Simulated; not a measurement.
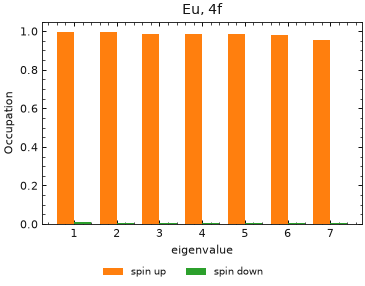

Eigenvalues of the local occupation matrix of the f shell (Löwdin-orthogonalised atomic projectors). System: EuAgSeF, space group P4/nmm, 8 atoms in the cell. Computed with an electronic-structure code: DFT PBEsol, scalar-relativistic, plane waves, PAW, spin-polarised, 4×4×2 k mesh.

Counting eigenvalues over 0.6 as filled, Eu has 7 filled f states (f⁷), 7 up and 0 down; the eigenvalues sum to 6.9.

The run may have settled in a state above the lowest, so this need not be the ground state. The k mesh is coarse for this system. Spin-orbit coupling is left out, which matters for Eu. Open shells can settle in several states, and this one need not be the lowest.

Time and hardware: the PBEsol single point behind this (8 atoms in its input) needed 9.4 s on 8 threads of Arm Neoverse V1, with a peak memory of 0.96 GiB. The host was shared with other jobs. The program was a development build.
